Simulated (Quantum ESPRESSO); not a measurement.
# Bands by layer and vacuum level of monolayer T-CdI2, part 2 of 5

Aim: the bands that angle-resolved photoemission would see on monolayer T-CdI2, and the vacuum level. Spin–orbit coupling is left out of the bands unless a step names it.

Quantum ESPRESSO 7.5; DFT, PBEsol, plane waves, ultrasoft GBRV pseudopotentials, scalar-relativistic.

So far, gap on the k-mesh (eV): step 2 (the crystal that the slab is cut from) 2.31.

### Step 3. Relaxing the atoms

System of this step: CdI2. The cell holds 3 atoms: 2 I and 1 Cd. Cell: a = 4.244 Å, b = 4.244 Å, c = 18.419 Å, α = 90.0°, β = 90.0°, γ = 120.0°. It derives from CdI2. How the cell was made: sheets cut from a layered crystal; 1 sheet. Regions: L1, 1 atom (1 I); L2, 1 atom (1 Cd); L3, 1 atom (1 I). Vacuum lies along c.

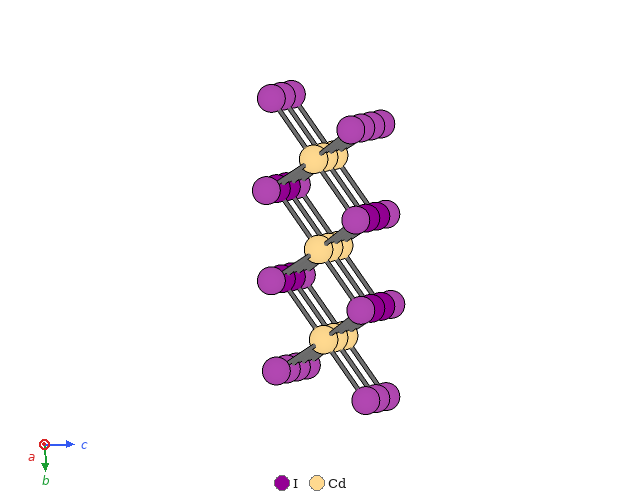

The cell of this step (iodine purple, cadmium orange). 2×2×1 cells are drawn. Some periodic images of atoms are drawn too.

Levels and vacuum steps follow bond lengths, so the atoms are relaxed first. A dispersion term is on.

The input, relax.in:

```
&control
  calculation = 'relax'
  prefix = 'pes'
  outdir = './tmp'
  pseudo_dir = './pp'
  tprnfor = .true.
  nstep = 45
  forc_conv_thr = 0.00117
/
&system
  ibrav = 0
  nat = 3
  ntyp = 2
  ecutwfc = 40.0
  ecutrho = 200.0
  occupations = 'smearing'
  nbnd = 21
  smearing = 'fd'
  degauss = 0.00147
  vdw_corr = 'dft-d3'
  dftd3_version = 4
/
&electrons
  conv_thr = 1.8e-08
  mixing_beta = 0.3
  electron_maxstep = 120
  mixing_mode = 'local-TF'
/
&ions
/
ATOMIC_SPECIES
I 126.9045 i_pbesol_v1.uspp.F.UPF
Cd 112.4140 cd_pbesol_v1.uspp.F.UPF
CELL_PARAMETERS angstrom
 4.244000000 0.000000000 0.000000000
 -2.122000000 3.675411814 0.000000000
 0.000000000 0.000000000 18.418525600
ATOMIC_POSITIONS crystal
I 0.333333333 0.666666667 0.592801283
Cd 0.000000000 0.000000000 0.500000000
I 0.666666667 0.333333333 0.407198717
K_POINTS automatic
6 6 1 0 0 0
```

Launch:

```
$ OMP_NUM_THREADS=1 mpirun -n 4 pw.x -nk 4 -in relax.in > relax.out
```

Output:

```text
[banner, memory and clock lines left out]
Program PWSCF v.7.5 starts

          URL

     Message from routine setup:
     using ibrav=0 with symmetry is DISCOURAGED, use correct ibrav instead

     G-vector sticks info

     bravais-lattice index     =            0
     lattice parameter (alat)  =       8.0200  a.u.
     unit-cell volume          =    1938.7993 (a.u.)^3
     number of atoms/cell      =            3
     number of atomic types    =            2
     number of electrons       =        26.00
     number of Kohn-Sham states=           21
     kinetic-energy cutoff     =      40.0000  Ry
     charge density cutoff     =     200.0000  Ry
     scf convergence threshold =      1.8E-08
     mixing beta               =       0.3000
     number of iterations used =            8  local-TF  mixing
     energy convergence thresh.=      1.0E-04
     force convergence thresh. =      1.2E-03
     Exchange-correlation= SLA  PW   PSX  PSC
                           (   1   4  10   8   0   0   0)
     nstep                     =           45

     celldm(1)=   8.019998  celldm(2)=   0.000000  celldm(3)=   0.000000
     celldm(4)=   0.000000  celldm(5)=   0.000000  celldm(6)=   0.000000

     crystal axes: (cart. coord. in units of alat)
               a(1) = (   1.000000   0.000000   0.000000 )
               a(2) = (  -0.500000   0.866025   0.000000 )
               a(3) = (   0.000000   0.000000   4.339898 )

     reciprocal axes: (cart. coord. in units 2 pi/alat)
               b(1) = (  1.000000  0.577350 -0.000000 )
               b(2) = (  0.000000  1.154701  0.000000 )
               b(3) = (  0.000000 -0.000000  0.230420 )

     PseudoPot. # 1 for I  read from file:
     ./pp/i_pbesol_v1.uspp.F.UPF
     Pseudo is Ultrasoft + core correction, Zval =  7.0
     Generated by new atomic code, or converted to UPF format
     Using radial grid of  893 points,  6 beta functions with:
                l(1) =   0
                l(2) =   0
                l(3) =   1
                l(4) =   1
                l(5) =   2
                l(6) =   2
     Q(r) pseudized with  8 coefficients,  rinner =    1.500   1.500   1.500
                                                       1.500   1.500

     PseudoPot. # 2 for Cd read from file:
     ./pp/cd_pbesol_v1.uspp.F.UPF
     Pseudo is Ultrasoft + core correction, Zval = 12.0
     Generated by new atomic code, or converted to UPF format
     Using radial grid of  889 points,  6 beta functions with:
                l(1) =   0
                l(2) =   0
                l(3) =   1
                l(4) =   1
                l(5) =   2
                l(6) =   2
     Q(r) pseudized with  6 coefficients,  rinner =    1.000   1.000   1.000
                                                       1.000   1.000

     atomic species   valence    mass     pseudopotential
     I                 7.00   126.90450     I ( 1.00)
     Cd               12.00   112.41400     Cd( 1.00)

     12 Sym. Ops., with inversion, found

   Cartesian axes

     site n.     atom                  positions (alat units)
         1        I      tau(   1) = (  -0.0000000   0.5773503   2.5726969  )
         2        Cd     tau(   2) = (   0.0000000   0.0000000   2.1699488  )
         3        I      tau(   3) = (   0.5000000   0.2886751   1.7672008  )

     DFT-D3 Dispersion Correction (3-body terms):
       Reference C6 values for interpolation:

         atom   Coordination number   C6
         Cd         0.000           936.38
         Cd         1.954           526.90
         I          0.000           703.93
         I          0.997           717.00

       Values used:

         atom   Coordination number  R0_AB[au]  C6      C8
         I          3.300            3.532    717.00  65856.01
         Cd         5.592            3.271    526.90  49267.81
         I          3.300            3.532    717.00  65856.01

         Molecular C6 ( Ry / a.u.^6 ) =      5848.14

     number of k points=     7  Fermi-Dirac smearing, width (Ry)=  0.0015
                       cart. coord. in units 2pi/alat
        k(    1) = (   0.0000000   0.0000000   0.0000000), wk =   0.0555556
        k(    2) = (   0.0000000   0.1924501   0.0000000), wk =   0.3333333
        k(    3) = (   0.0000000   0.3849002   0.0000000), wk =   0.3333333
        k(    4) = (   0.0000000  -0.5773503   0.0000000), wk =   0.1666667
        k(    5) = (   0.1666667   0.2886751   0.0000000), wk =   0.3333333
        k(    6) = (   0.1666667   0.4811252   0.0000000), wk =   0.6666667
        k(    7) = (   0.3333333   0.5773503   0.0000000), wk =   0.1111111

     Dense  grid:    92509 G-vectors     FFT dimensions: (  40,  40, 160)

     Smooth grid:    66063 G-vectors     FFT dimensions: (  36,  36, 144)

     Check: negative core charge=   -0.000002

     Initial potential from superposition of free atoms

     starting charge      25.4998, renormalised to      26.0000

     negative rho (up, down):  2.114E-02 0.000E+00
     Starting wfcs are   17 randomized atomic wfcs +    4 random wfcs

     per-process dynamical memory:    72.8 Mb

     Self-consistent Calculation

     iteration #  1     ecut=    40.00 Ry     beta= 0.30
     Davidson diagonalization with overlap
     ethr =  1.00E-02,  avg # of iterations =  8.7

     Threshold (ethr) on eigenvalues was too large:
     Diagonalizing with lowered threshold

     Davidson diagonalization with overlap
     ethr =  1.00E-04,  avg # of iterations =  6.4

     negative rho (up, down):  2.058E-02 0.000E+00

     total energy              =    -244.91211129 Ry
     estimated scf accuracy    <       0.02890476 Ry

     iteration #  2     ecut=    40.00 Ry     beta= 0.30
     Davidson diagonalization with overlap
     ethr =  1.11E-04,  avg # of iterations =  1.0

     negative rho (up, down):  1.991E-02 0.000E+00

     total energy              =    -244.90422896 Ry
     estimated scf accuracy    <       0.01837851 Ry

     iteration #  3     ecut=    40.00 Ry     beta= 0.30
     Davidson diagonalization with overlap
     ethr =  7.07E-05,  avg # of iterations =  2.0

     negative rho (up, down):  2.043E-02 0.000E+00

     total energy              =    -244.90718286 Ry
     estimated scf accuracy    <       0.00061473 Ry

     iteration #  4     ecut=    40.00 Ry     beta= 0.30
     Davidson diagonalization with overlap
     ethr =  2.36E-06,  avg # of iterations =  7.4

     negative rho (up, down):  2.100E-02 0.000E+00

     total energy              =    -244.90715412 Ry
     estimated scf accuracy    <       0.00026736 Ry

     iteration #  5     ecut=    40.00 Ry     beta= 0.30
[...]
k = 0.1667 0.4811 0.0000 (  8297 PWs)   bands (ev):

[...]
k = 0.3333 0.5774 0.0000 (  8268 PWs)   bands (ev):

[...]
5.1316   5.3511   5.7262   5.8589   5.8589

     the Fermi energy is    -1.6594 ev

!    total energy              =    -244.90735781 Ry
[...]
smearing contrib. (-TS)   =       0.00000000 Ry
     internal energy E=F+TS    =    -244.90735781 Ry

     The total energy is F=E-TS. E is the sum of the following terms:
     one-electron contribution =    -522.68842397 Ry
     hartree contribution      =     271.71951628 Ry
     xc contribution           =    -134.81198494 Ry
     ewald contribution        =     140.91898827 Ry
     DFT-D3 Dispersion         =      -0.04545345 Ry

     convergence has been achieved in   7 iterations

[...]
Forces acting on atoms (cartesian axes, Ry/au):

     atom    1 type  1   force =     0.00000000    0.00000000   -0.00160564
     atom    2 type  2   force =    -0.00000000    0.00000000    0.00000000
     atom    3 type  1   force =     0.00000000    0.00000000    0.00160564

     Total force =     0.002271     Total SCF correction =     0.000011
     Energy error            =      4.8E-05 Ry
     Gradient error          =      1.6E-03 Ry/Bohr

     number of scf cycles    =   5
     number of bfgs steps    =   4

     energy             old  =    -244.9073095027 Ry
     energy             new  =    -244.9073578129 Ry

     CASE: energy            _new < energy            _old

     new trust radius        =       0.0153589986 bohr
     new conv_thr            =       0.0000000002 Ry

ATOMIC_POSITIONS (crystal)
I                0.3333333330        0.6666666670        0.5915614774
Cd              -0.0000000000        0.0000000000        0.5000000000
I                0.6666666670        0.3333333330        0.4084385226

     XML data file
     NEW-OLD atomic charge density approx. for the potential

     Check: negative core charge=   -0.000002

[...]
per-process dynamical memory:    78.3 Mb

     Self-consistent Calculation

     iteration #  1     ecut=    40.00 Ry     beta= 0.30
[...]
Threshold (ethr) on eigenvalues was too large:
     Diagonalizing with lowered threshold

     Davidson diagonalization with overlap
     ethr =  1.05E-08,  avg # of iterations =  5.0

[...]
total energy              =    -244.90738400 Ry
     estimated scf accuracy    <       0.00000300 Ry

     iteration #  2     ecut=    40.00 Ry     beta= 0.30
     Davidson diagonalization with overlap
     ethr =  1.15E-08,  avg # of iterations =  1.0

     negative rho (up, down):  2.096E-02 0.000E+00

     total energy              =    -244.90738330 Ry
     estimated scf accuracy    <       0.00000189 Ry

     iteration #  3     ecut=    40.00 Ry     beta= 0.30
     Davidson diagonalization with overlap
     ethr =  7.28E-09,  avg # of iterations =  1.7

     negative rho (up, down):  2.096E-02 0.000E+00

     total energy              =    -244.90738347 Ry
     estimated scf accuracy    <       0.00000007 Ry

     iteration #  4     ecut=    40.00 Ry     beta= 0.30
     Davidson diagonalization with overlap
     ethr =  2.69E-10,  avg # of iterations =  2.0

     negative rho (up, down):  2.096E-02 0.000E+00

     total energy              =    -244.90738347 Ry
     estimated scf accuracy    <          7.8E-09 Ry

     iteration #  5     ecut=    40.00 Ry     beta= 0.30
     Davidson diagonalization with overlap
     ethr =  3.02E-11,  avg # of iterations =  2.0

     negative rho (up, down):  2.096E-02 0.000E+00

     total energy              =    -244.90738348 Ry
     estimated scf accuracy    <          1.8E-09 Ry

     iteration #  6     ecut=    40.00 Ry     beta= 0.30
     Davidson diagonalization with overlap
     ethr =  6.92E-12,  avg # of iterations =  2.0

     negative rho (up, down):  2.096E-02 0.000E+00

     total energy              =    -244.90738348 Ry
     estimated scf accuracy    <          4.2E-10 Ry

     iteration #  7     ecut=    40.00 Ry     beta= 0.30
     Davidson diagonalization with overlap
     ethr =  1.63E-12,  avg # of iterations =  3.7

     negative rho (up, down):  2.095E-02 0.000E+00

     total energy              =    -244.90738348 Ry
     estimated scf accuracy    <          3.0E-10 Ry

     iteration #  8     ecut=    40.00 Ry     beta= 0.30
     Davidson diagonalization with overlap
     ethr =  1.15E-12,  avg # of iterations =  2.0

     negative rho (up, down):  2.095E-02 0.000E+00

     End of self-consistent calculation

          k = 0.0000 0.0000 0.0000 (  8171 PWs)   bands (ev):

[...]
3.4005   3.6895   3.6895   4.2769   5.4095

          k = 0.0000 0.1925 0.0000 (  8254 PWs)   bands (ev):

[...]
3.5588   3.7545   4.1150   4.7630   5.1326

          k = 0.0000 0.3849 0.0000 (  8286 PWs)   bands (ev):

[...]
4.2563   4.4811   4.4822   4.9025   5.3436

          k = 0.0000-0.5774 0.0000 (  8294 PWs)   bands (ev):

   -13.9546 -13.9154  -9.9594  -9.8879  -9.7726  -9.7186  -9.6099  -6.4277
    -5.4875  -4.0521  -3.9393  -2.9450  -2.7048  -0.0385   2.5293   3.7773
     3.8259   4.4508   5.6796   5.6988   5.9724

          k = 0.1667 0.2887 0.0000 (  8270 PWs)   bands (ev):

   -14.2197 -13.9340  -9.9538  -9.8615  -9.8105  -9.7713  -9.7578  -5.9820
    -4.5008  -4.2682  -3.4170  -3.0858  -2.8520   0.9005   3.2908   3.3093
     3.8926   4.2345   4.6291   4.8926   5.1199

          k = 0.1667 0.4811 0.0000 (  8297 PWs)   bands (ev):

   -13.9750 -13.8982  -9.9175  -9.8540  -9.7748  -9.7375  -9.6707  -6.3042
    -5.2115  -4.4515  -4.0426  -3.1586  -2.8658   0.5138   3.2850   3.7421
     4.2999   4.4215   5.1413   5.7342   5.9943

          k = 0.3333 0.5774 0.0000 (  8268 PWs)   bands (ev):

   -13.8881 -13.8881  -9.8261  -9.8261  -9.7556  -9.7402  -9.7402  -6.3172
    -4.9196  -4.9196  -4.5937  -3.0870  -3.0870   0.6748   3.6731   3.6731
     5.1511   5.3376   5.7222   5.8537   5.8537

     the Fermi energy is    -1.6645 ev

!    total energy              =    -244.90738348 Ry
     estimated scf accuracy    <          1.1E-10 Ry
     smearing contrib. (-TS)   =       0.00000000 Ry
     internal energy E=F+TS    =    -244.90738348 Ry

     The total energy is F=E-TS. E is the sum of the following terms:
     one-electron contribution =    -523.88816857 Ry
     hartree contribution      =     272.31775780 Ry
     xc contribution           =    -134.81744683 Ry
     ewald contribution        =     141.52598916 Ry
     DFT-D3 Dispersion         =      -0.04551503 Ry

     convergence has been achieved in   8 iterations

     negative rho (up, down):  2.095E-02 0.000E+00

     Forces acting on atoms (cartesian axes, Ry/au):

     atom    1 type  1   force =     0.00000000    0.00000000    0.00002466
     atom    2 type  2   force =     0.00000000    0.00000000    0.00000000
     atom    3 type  1   force =    -0.00000000   -0.00000000   -0.00002466

     Total force =     0.000035     Total SCF correction =     0.000012
     SCF correction compared to forces is large: reduce conv_thr to get better values
     Energy error            =      2.6E-05 Ry
     Gradient error          =      2.5E-05 Ry/Bohr

     bfgs converged in   6 scf cycles and   5 bfgs steps
     (criteria: energy <  1.0E-04 Ry, force <  1.2E-03 Ry/Bohr)

     End of BFGS Geometry Optimization

     Final energy             =    -244.9073834795 Ry

     File ./tmp/pes.bfgs deleted, as requested
Begin final coordinates

ATOMIC_POSITIONS (crystal)
I                0.3333333330        0.6666666670        0.5915614774
Cd              -0.0000000000        0.0000000000        0.5000000000
I                0.6666666670        0.3333333330        0.4084385226
End final coordinates

     XML data file, charge density, pseudopotentials, collected wavefunctions

                                        0.00s GPU  (     365 calls)
```

The job ended after 3.4 min (4 MPI ranks of Intel Xeon at 2.50GHz (Skylake/Cascade Lake), shared host; 13 min of CPU time).

Relaxation path:

| step | energy less that of the first step (eV) | largest force (eV/Å) |
| --- | --- | --- |
| 1 | 0.0000 | 0.1148 |
| 2 | -0.0005 | 0.1036 |
| 3 | -0.0010 | 0.0906 |
| 4 | -0.0017 | 0.0710 |
| 5 | -0.0023 | 0.0413 |
| 6 | -0.0027 | 0.0006 |

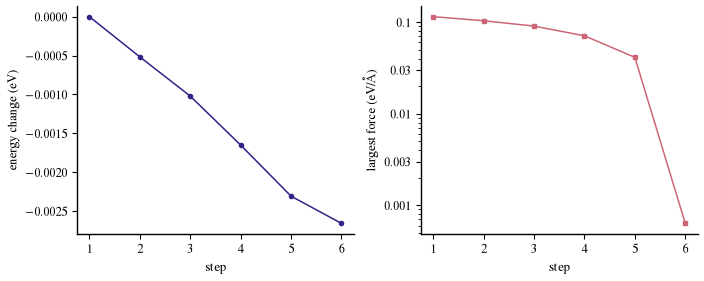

Energy and largest force along the relaxation.

The atoms that moved most (Å):

| atom | dx | dy | dz | length |
| --- | --- | --- | --- | --- |
| I1 | 0.000 | 0.000 | -0.023 | 0.023 |
| I3 | 0.000 | 0.000 | 0.023 | 0.023 |

The relaxed structure:

```
CELL_PARAMETERS angstrom
4.24400 0.00000 0.00000
-2.12200 3.67541 0.00000
0.00000 0.00000 18.41853
ATOMIC_POSITIONS crystal
I 0.33333 0.66667 0.59156
Cd 0.00000 0.00000 0.50000
I 0.66667 0.33333 0.40844
```

Numbers from this step:

```
free energy       : -3332.1347 eV
Fermi energy      : -1.665 eV
gap on the k-mesh : 2.482 eV
```

The relaxation ends 0.9 meV an atom lower, with a largest force of 6.3e-4 eV/Å.

(Part 2 of 5 ends here.)

[Logs are printed without paths, hosts, clocks, repeated set-up lines and the standing remarks that a program may print on its own settings, such as how far it seeks lower states.]

[Hosts, paths, dates, database ids (printed as entryN), source tags and the programs' standing remarks are cut or masked in the printed files.]

[Maps of the electrostatic potential energy from the unnamed code leave out the sawtooth potential of an applied field or a dipole correction, so their vacuum need not be flat; work functions include it.]
